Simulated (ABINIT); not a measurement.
# AlN (P6_3/mmc): G0W0 with ABINIT, start to end, part 2 of 3

How does a plane-wave GW calculation on AlN (P6_3/mmc) run from the first input to the gap?

ABINIT 10.8.3; LDA and many-body steps on it, plane waves. Known limits of the many-body steps: not at the basis limit; coarse k mesh.

So far. Step 2 (Ground state): The gap is direct, at Γ.

### Step 3. Bands along the symmetry lines

Level of this step: DFT, LDA, plane waves, norm-conserving pseudopotentials (ABINIT).

Levels along a band path, at the cheap level, show where the edges lie and whether the meshes to come will hold them.

Contents of run.abi:

```
acell 3*1.0 Angstrom
rprim 
  3.312115741816 -0.000000000004 0.000000000000
  -1.656057870905 2.868376372688 0.000000000000
  0.000000000000 0.000000000000 4.187563000000
ntypat 2
znucl 13 7
natom 4
typat 1 1 2 2
xred 
  0.333333333333 0.666666666667 0.750000000000
  0.666666666667 0.333333333333 0.250000000000
  0.333333333333 0.666666666667 0.250000000000
  0.666666666667 0.333333333333 0.750000000000
pp_dirpath "pseudos"
pseudos "Al.upf, N.upf"
ecut 36
iscf -2
irdden 1
kptopt 0
nkpt 75
kpt 
  0.00000000 0.00000000 0.00000000
  0.06250000 0.00000000 0.00000000
  0.12500000 0.00000000 0.00000000
  0.18750000 0.00000000 0.00000000
  0.25000000 0.00000000 0.00000000
  0.31250000 0.00000000 0.00000000
  0.37500000 0.00000000 0.00000000
  0.43750000 0.00000000 0.00000000
  0.50000000 0.00000000 0.00000000
  0.47916667 0.04166667 0.00000000
  0.45833333 0.08333333 0.00000000
  0.43750000 0.12500000 0.00000000
  0.41666666 0.16666666 0.00000000
  0.39583333 0.20833333 0.00000000
  0.37500000 0.25000000 0.00000000
  0.35416666 0.29166666 0.00000000
  0.33333333 0.33333333 0.00000000
  0.29166666 0.29166666 0.00000000
  0.25000000 0.25000000 0.00000000
  0.20833333 0.20833333 0.00000000
  0.16666666 0.16666666 0.00000000
  0.12500000 0.12500000 0.00000000
  0.08333333 0.08333333 0.00000000
  0.04166667 0.04166667 0.00000000
  0.00000000 0.00000000 0.00000000
  0.00000000 0.00000000 0.06250000
  0.00000000 0.00000000 0.12500000
  0.00000000 0.00000000 0.18750000
  0.00000000 0.00000000 0.25000000
  0.00000000 0.00000000 0.31250000
  0.00000000 0.00000000 0.37500000
  0.00000000 0.00000000 0.43750000
  0.00000000 0.00000000 0.50000000
  0.06250000 0.00000000 0.50000000
  0.12500000 0.00000000 0.50000000
  0.18750000 0.00000000 0.50000000
  0.25000000 0.00000000 0.50000000
  0.31250000 0.00000000 0.50000000
  0.37500000 0.00000000 0.50000000
  0.43750000 0.00000000 0.50000000
  0.50000000 0.00000000 0.50000000
  0.47916667 0.04166667 0.50000000
  0.45833333 0.08333333 0.50000000
  0.43750000 0.12500000 0.50000000
  0.41666666 0.16666666 0.50000000
  0.39583333 0.20833333 0.50000000
  0.37500000 0.25000000 0.50000000
  0.35416666 0.29166666 0.50000000
  0.33333333 0.33333333 0.50000000
  0.29166666 0.29166666 0.50000000
  0.25000000 0.25000000 0.50000000
  0.20833333 0.20833333 0.50000000
  0.16666666 0.16666666 0.50000000
  0.12500000 0.12500000 0.50000000
  0.08333333 0.08333333 0.50000000
  0.04166667 0.04166667 0.50000000
  0.00000000 0.00000000 0.50000000
  0.50000000 0.00000000 0.50000000
  0.50000000 0.00000000 0.43750000
  0.50000000 0.00000000 0.37500000
  0.50000000 0.00000000 0.31250000
  0.50000000 0.00000000 0.25000000
  0.50000000 0.00000000 0.18750000
  0.50000000 0.00000000 0.12500000
  0.50000000 0.00000000 0.06250000
  0.50000000 0.00000000 0.00000000
  0.33333333 0.33333333 0.50000000
  0.33333333 0.33333333 0.43750000
  0.33333333 0.33333333 0.37500000
  0.33333333 0.33333333 0.31250000
  0.33333333 0.33333333 0.25000000
  0.33333333 0.33333333 0.18750000
  0.33333333 0.33333333 0.12500000
  0.33333333 0.33333333 0.06250000
  0.33333333 0.33333333 0.00000000
istwfk *1
nband 15
nbdbuf 2
tolwfr 1e-08
nstep 40
prtwf 0
prtvol 0
indata_prefix "in"
outdata_prefix "out"
tmpdata_prefix "tmp"
```

Run with:

```sh
> OMP_NUM_THREADS=1 mpirun -n 4 abinit run.abi > log
```

Numbers of over 12 decimals in the logs are rounded to 6 here.

The log of the run:

```text
.Version 10.8.3 of ABINIT. v10.8.2 released Aug 2026.

 Symmetries : space group P6_3/m m c (#194); Bravais hP (primitive hexag.)
[... echo of the input left out ...]
== DATASET  1 ==================================================================
-   mpi_nproc: 4, omp_nthreads: 1 (-1 if OMP is not activated)

--- !DatasetInfo
iteration_state: {dtset: 1, }
dimensions: {natom: 4, nkpt: 75, mband: 15, nsppol: 1, nspinor: 1, nspden: 1, mpw: 2805, }
cutoff_energies: {ecut:  36.0, pawecutdg:  -1.0, }
electrons: {nelect:   1.60000000E+01, charge:   0.00000000E+00, occopt:   1.00000000E+00, tsmear:   1.00000000E-02, }

 Real(R)+Recip(G) space primitive vectors, cartesian coordinates (Bohr,Bohr^-1):
 R(1)=  6.2589916  0.0000000  0.0000000  G(1)=  0.1597701  0.0922433  0.0000000
 R(2)= -3.1294958  5.4204458  0.0000000  G(2)=  0.0000000  0.1844867  0.0000000
 R(3)=  0.0000000  0.0000000  7.9133472  G(3)=  0.0000000  0.0000000  0.1263688
 Unit cell volume ucvol=  2.6847237E+02 bohr^3
 Angles (23,13,12)=  9.00000000E+01  9.00000000E+01  1.20000000E+02 degrees

 getcut: wavevector=  0.0000  0.0000  0.0000  ngfft=  36  36  45
         ecut(hartree)=     36.000   => boxcut(ratio)=   2.05862

--- Pseudopotential description ------------------------------------------------
- Al Generated using ONCVPSP code by D. R. Hamann
- 13.00000   3.00000  180309                  znucl, zion, pspdat
12 -1012 2 -1 1854                            pspcod,pspxc,lmax,lloc,mmax
     nproj     2     2     2
  pspatm : epsatm=    0.57439143
         --- l  ekb(1:nproj) -->
             0    5.725870    0.726131
             1    6.190420    0.914022
             2   -4.229503   -0.925599
 pspatm: atomic psp has been read  and splines computed

- N Generated using ONCVPSP code by D. R. Hamann
-  7.00000   5.00000  180309                  znucl, zion, pspdat
12 -1012 1 -1 1058                            pspcod,pspxc,lmax,lloc,mmax
     nproj     2     2     0
  pspatm : epsatm=    5.30777321
         --- l  ekb(1:nproj) -->
[...]
pspatm: atomic psp has been read  and splines computed

--------------------------------------------------------------------------------

================================================================================
 prteigrs : about to open file out_EIG
 Non-SCF case, kpt    1 (  0.00000  0.00000  0.00000), residuals and eigenvalues=
  3.10E-09  5.30E-09  5.20E-09  2.03E-09  5.71E-09  5.97E-09  9.35E-09  3.14E-09
  7.81E-09  7.81E-09  1.41E-09  4.52E-09  6.11E-09  2.07E-05  3.53E-04
 -3.3554E-01 -1.9833E-01  2.1603E-02  1.5479E-01  1.5479E-01  2.1596E-01
  2.1596E-01  2.7484E-01  3.9603E-01  4.3142E-01  5.7190E-01  5.7190E-01
[...]
Non-SCF case, kpt    2 (  0.06250  0.00000  0.00000), residuals and eigenvalues=
  8.25E-09  2.47E-09  1.91E-09  3.40E-09  3.54E-09  3.34E-09  5.76E-09  5.25E-09
[...]
Non-SCF case, kpt   74 (  0.33333  0.33333  0.06250), residuals and eigenvalues=
[...]
Non-SCF case, kpt   75 (  0.33333  0.33333  0.00000), residuals and eigenvalues=
[...]
-2.3984E-01 -2.3984E-01  2.7583E-02  1.0839E-01  1.0839E-01  1.3657E-01
  1.3657E-01  1.8141E-01  4.6324E-01  4.9807E-01  5.9167E-01  5.9167E-01
[...]
--- !ResultsGS
iteration_state: {dtset: 1, }
comment   : Summary of ground state results
lattice_vectors:
- [  6.2589916,  -0.0000000,   0.0000000, ]
- [ -3.1294958,   5.4204458,   0.0000000, ]
- [  0.0000000,   0.0000000,   7.9133472, ]
lattice_lengths: [   6.25899,    6.25899,    7.91335, ]
lattice_angles: [ 90.000,  90.000, 120.000, ] # degrees, (23, 13, 12)
lattice_volume:   2.6847237E+02
convergence: {deltae:  0.000E+00, res2:  0.000E+00, residm:  9.997E-09, diffor:  0.000E+00, }
etotal    :  -2.56715052E+01
entropy   :   0.00000000E+00
fermie    :   2.74842722E-01
cartesian_stress_tensor: null
pressure_GPa: null
xred      :
- [  3.3333E-01,   6.6667E-01,   7.5000E-01, Al]
- [  6.6667E-01,   3.3333E-01,   2.5000E-01, Al]
- [  3.3333E-01,   6.6667E-01,   2.5000E-01,  N]
- [  6.6667E-01,   3.3333E-01,   7.5000E-01,  N]
cartesian_forces: null
force_length_stats: {min: null, max: null, mean: null, }

 Integrated electronic density in atomic spheres:
 ------------------------------------------------
 Atom  Sphere_radius  Integrated_density
[...]
================================================================================

 ----iterations are completed or convergence reached----

 Mean square residual over all n,k,spin=   52.450E-10; max=  99.965E-10
 reduced coordinates (array xred) for    4 atoms
[...]
0.333333333333      0.666666666667      0.250000000000
       0.666666666667      0.333333333333      0.750000000000

 cartesian coordinates (angstrom) at end:
    1      2e-12     1.912251     3.140672
    2      1.656058     0.956125     1.046891
    3      2e-12     1.912251     1.046891
    4      1.656058     0.956125     3.140672
 length scales=  1.889726125908  1.889726125908  1.889726125908 bohr
              =  1.000000000000  1.000000000000  1.000000000000 angstroms
 prteigrs : about to open file out_EIG
 Eigenvalues (hartree) for nkpt=  75  k points:
 kpt#   1, nband= 15, wtk=  1.00000, kpt=  0.0000  0.0000  0.0000 (reduced coord)
[...]
kpt#   2, nband= 15, wtk=  1.00000, kpt=  0.0625  0.0000  0.0000 (reduced coord)
[...]
kpt#   3, nband= 15, wtk=  1.00000, kpt=  0.1250  0.0000  0.0000 (reduced coord)
[...]
kpt#  74, nband= 15, wtk=  1.00000, kpt=  0.3333  0.3333  0.0625 (reduced coord)
  -0.23955   -0.23955    0.02852    0.09800    0.09800    0.14768    0.14768    0.17862
   0.46661    0.49866    0.59172    0.59172    0.68049    0.69609    0.69609
 kpt#  75, nband= 15, wtk=  1.00000, kpt=  0.3333  0.3333  0.0000 (reduced coord)
  -0.23984   -0.23984    0.02758    0.10839    0.10839    0.13657    0.13657    0.18141
   0.46324    0.49807    0.59167    0.59167    0.68043    0.70901    0.71080

== END DATASET(S) ==============================================================
================================================================================

 -outvars: echo values of variables after computation  --------
            nband          15
             nkpt          75
          spgroup         194
 [... the other variables as echoed above ...]

 Calculation completed.
```

The job ended after 16 s (4 MPI ranks of Arm Neoverse V1, shared host; peak memory 0.29 GiB).

Numbers from this step:

- gap: 3.298 eV
- k of the valence top: 0, 0, 0
- k of the conduction bottom: 0, 0, 0
- least direct gap: 3.298 eV

The gap is 3.298 eV, as in the run before at this level.

Electronic bands along the path, in eV, zero at the top of the highest filled band; v1 is the highest filled band, c1 the lowest empty one:

| point | v4 | v3 | v2 | v1 | c1 | c2 | c3 | c4 |
| --- | --- | --- | --- | --- | --- | --- | --- | --- |
| Γ | -3.27 | -1.60 | -1.60 | 0.00 | 3.30 | 4.26 | 8.08 | 8.08 |
| M | -4.49 | -4.32 | -2.89 | -1.46 | 3.74 | 7.01 | 7.12 | 9.15 |
| K | -4.53 | -3.76 | -3.76 | -2.54 | 5.13 | 6.07 | 8.62 | 8.62 |
| Γ | -3.27 | -1.60 | -1.60 | 0.00 | 3.30 | 4.26 | 8.08 | 8.08 |
| A | -2.47 | -2.47 | -2.47 | -2.47 | 5.59 | 5.59 | 8.29 | 8.29 |
| L | -3.25 | -3.25 | -1.74 | -1.74 | 4.98 | 4.98 | 9.13 | 9.13 |
| H | -5.16 | -5.16 | -0.81 | -0.81 | 6.77 | 6.77 | 7.96 | 7.96 |
| A | -2.47 | -2.47 | -2.47 | -2.47 | 5.59 | 5.59 | 8.29 | 8.29 |
| jump to L | -3.25 | -3.25 | -1.74 | -1.74 | 4.98 | 4.98 | 9.13 | 9.13 |
| M | -4.49 | -4.32 | -2.89 | -1.46 | 3.74 | 7.01 | 7.12 | 9.15 |
| jump to H | -5.16 | -5.16 | -0.81 | -0.81 | 6.77 | 6.77 | 7.96 | 7.96 |
| K | -4.53 | -3.76 | -3.76 | -2.54 | 5.13 | 6.07 | 8.62 | 8.62 |

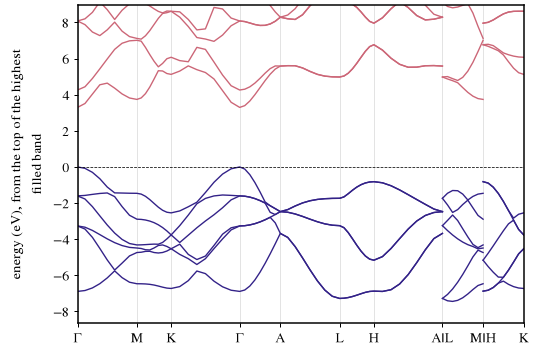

Electronic bands along the path; lines of filled and empty bands in two colours.

### Step 4. Empty states on the mesh, 3×3×2 mesh, 28 bands

The sums over transitions need many empty states on a uniform mesh; this step solves for them.

Contents of run.abi:

```
acell 3*1.0 Angstrom
rprim 
  3.312115741816 -0.000000000004 0.000000000000
  -1.656057870905 2.868376372688 0.000000000000
  0.000000000000 0.000000000000 4.187563000000
ntypat 2
znucl 13 7
natom 4
typat 1 1 2 2
xred 
  0.333333333333 0.666666666667 0.750000000000
  0.666666666667 0.333333333333 0.250000000000
  0.333333333333 0.666666666667 0.250000000000
  0.666666666667 0.333333333333 0.750000000000
pp_dirpath "pseudos"
pseudos "Al.upf, N.upf"
ecut 36
ngkpt 3 3 2
nshiftk 1
shiftk 0 0 0
kptopt 1
chksymbreak 0
iscf -2
irdden 1
istwfk *1
nband 28
nbdbuf 4
tolwfr 1e-09
nstep 60
prtvol 0
indata_prefix "in"
outdata_prefix "out"
tmpdata_prefix "tmp"
```

The log of the run:

```text
.Version 10.8.3 of ABINIT. v10.8.2 released Aug 2026.

 Symmetries : space group P6_3/m m c (#194); Bravais hP (primitive hexag.)
[... echo of the input left out ...]
== DATASET  1 ==================================================================
-   mpi_nproc: 4, omp_nthreads: 1 (-1 if OMP is not activated)

--- !DatasetInfo
iteration_state: {dtset: 1, }
dimensions: {natom: 4, nkpt: 6, mband: 28, nsppol: 1, nspinor: 1, nspden: 1, mpw: 2794, }
cutoff_energies: {ecut:  36.0, pawecutdg:  -1.0, }
electrons: {nelect:   1.60000000E+01, charge:   0.00000000E+00, occopt:   1.00000000E+00, tsmear:   1.00000000E-02, }

 Real(R)+Recip(G) space primitive vectors, cartesian coordinates (Bohr,Bohr^-1):
 R(1)=  6.2589916  0.0000000  0.0000000  G(1)=  0.1597701  0.0922433  0.0000000
 R(2)= -3.1294958  5.4204458  0.0000000  G(2)=  0.0000000  0.1844867  0.0000000
 R(3)=  0.0000000  0.0000000  7.9133472  G(3)=  0.0000000  0.0000000  0.1263688
 Unit cell volume ucvol=  2.6847237E+02 bohr^3
 Angles (23,13,12)=  9.00000000E+01  9.00000000E+01  1.20000000E+02 degrees

 getcut: wavevector=  0.0000  0.0000  0.0000  ngfft=  36  36  45
         ecut(hartree)=     36.000   => boxcut(ratio)=   2.05862

--- Pseudopotential description ------------------------------------------------
- Al Generated using ONCVPSP code by D. R. Hamann
- 13.00000   3.00000  180309                  znucl, zion, pspdat
12 -1012 2 -1 1854                            pspcod,pspxc,lmax,lloc,mmax
     nproj     2     2     2
  pspatm : epsatm=    0.57439143
         --- l  ekb(1:nproj) -->
             0    5.725870    0.726131
             1    6.190420    0.914022
             2   -4.229503   -0.925599
 pspatm: atomic psp has been read  and splines computed

- N Generated using ONCVPSP code by D. R. Hamann
-  7.00000   5.00000  180309                  znucl, zion, pspdat
12 -1012 1 -1 1058                            pspcod,pspxc,lmax,lloc,mmax
     nproj     2     2     0
  pspatm : epsatm=    5.30777321
         --- l  ekb(1:nproj) -->
[...]
pspatm: atomic psp has been read  and splines computed

--------------------------------------------------------------------------------

================================================================================
 prteigrs : about to open file out_EIG
 Non-SCF case, kpt    1 (  0.00000  0.00000  0.00000), residuals and eigenvalues=
  2.27E-10  9.56E-10  6.26E-10  1.36E-10  6.82E-10  1.99E-10  2.90E-10  6.89E-10
  4.25E-10  2.57E-10  1.37E-10  4.85E-10  1.72E-10  2.88E-10  1.82E-10  3.93E-10
  5.96E-10  6.97E-10  4.56E-10  9.35E-10  5.58E-10  7.78E-10  3.86E-10  3.78E-10
  1.11E-08  6.90E-08  2.58E-06  5.82E-06
 -3.3554E-01 -1.9833E-01  2.1603E-02  1.5479E-01  1.5479E-01  2.1596E-01
  2.1596E-01  2.7484E-01  3.9603E-01  4.3142E-01  5.7190E-01  5.7190E-01
  6.8118E-01  6.8118E-01  7.0279E-01  7.1188E-01  7.1188E-01  7.4011E-01
  8.6446E-01  8.6446E-01  9.0598E-01  9.4189E-01  1.0929E+00  1.0946E+00
  1.1681E+00  1.1681E+00  1.2553E+00  1.2553E+00
 prteigrs : prtvol=0 or 1, do not print more k-points.

--- !ResultsGS
iteration_state: {dtset: 1, }
comment   : Summary of ground state results
lattice_vectors:
- [  6.2589916,  -0.0000000,   0.0000000, ]
- [ -3.1294958,   5.4204458,   0.0000000, ]
- [  0.0000000,   0.0000000,   7.9133472, ]
lattice_lengths: [   6.25899,    6.25899,    7.91335, ]
lattice_angles: [ 90.000,  90.000, 120.000, ] # degrees, (23, 13, 12)
lattice_volume:   2.6847237E+02
convergence: {deltae:  0.000E+00, res2:  0.000E+00, residm:  9.837E-10, diffor:  0.000E+00, }
etotal    :  -2.56715052E+01
entropy   :   0.00000000E+00
fermie    :   2.74842722E-01
cartesian_stress_tensor: null
pressure_GPa: null
xred      :
- [  3.3333E-01,   6.6667E-01,   7.5000E-01, Al]
- [  6.6667E-01,   3.3333E-01,   2.5000E-01, Al]
- [  3.3333E-01,   6.6667E-01,   2.5000E-01,  N]
- [  6.6667E-01,   3.3333E-01,   7.5000E-01,  N]
cartesian_forces: null
force_length_stats: {min: null, max: null, mean: null, }

 Integrated electronic density in atomic spheres:
 ------------------------------------------------
 Atom  Sphere_radius  Integrated_density
[...]
================================================================================

 ----iterations are completed or convergence reached----

 Mean square residual over all n,k,spin=   47.158E-11; max=  98.374E-11
 reduced coordinates (array xred) for    4 atoms
[...]
0.333333333333      0.666666666667      0.250000000000
       0.666666666667      0.333333333333      0.750000000000

 cartesian coordinates (angstrom) at end:
    1      2e-12     1.912251     3.140672
    2      1.656058     0.956125     1.046891
    3      2e-12     1.912251     1.046891
    4      1.656058     0.956125     3.140672
 length scales=  1.889726125908  1.889726125908  1.889726125908 bohr
              =  1.000000000000  1.000000000000  1.000000000000 angstroms
 prteigrs : about to open file out_EIG
 Eigenvalues (hartree) for nkpt=   6  k points:
 kpt#   1, nband= 28, wtk=  0.05556, kpt=  0.0000  0.0000  0.0000 (reduced coord)
  -0.33554   -0.19833    0.02160    0.15479    0.15479    0.21596    0.21596    0.27484
   0.39603    0.43142    0.57190    0.57190    0.68118    0.68118    0.70279    0.71188
   0.71188    0.74011    0.86446    0.86446    0.90598    0.94189    1.09291    1.09464
   1.16813    1.16813    1.25532    1.25532
 prteigrs : prtvol=0 or 1, do not print more k-points.

== END DATASET(S) ==============================================================
================================================================================

 -outvars: echo values of variables after computation  --------
            nband          28
             nkpt           6
          spgroup         194
 [... the other variables as echoed above ...]

 Calculation completed.
```

It took 4.8 s on 4 MPI ranks; peak memory 0.24 GiB.

This step gave:

| Property | Result |
| --- | --- |
| gap | 3.298 eV |
| k of the valence top | 0, 0, 0 |
| k of the conduction bottom | 0, 0, 0 |
| least direct gap | 3.298 eV |
| k points computed | 6 |
| lowest point of the top converged band, above the valence top | 22.00 eV |

On this mesh the gap is 3.298 eV.

(Continued in part 3 of 3.)

[Paths, hosts, dates, memory and timing lines, banners, echoed tables and standing remarks are left out of the program output.]

[Logs are printed without paths, hosts, clocks, repeated set-up lines and the standing remarks that a program may print on its own settings, such as how far it seeks lower states.]

[Runs of the session that timed out or met a known fault of the program may be left out.]

[Hosts, paths, dates, database ids (printed as entryN), source tags and the programs' standing remarks are cut or masked in the printed files.]

[G0W0 gaps are taken among the corrected bands and points alone; a level outside them can change the order at an edge.]

[Where the unnamed code stands beside ABINIT at settings called matched, ABINIT's density can come from a denser mesh and the files from another edition; pairs whose starting gaps differed by over 0.03 eV were left out, so agreement reads better than it is.]
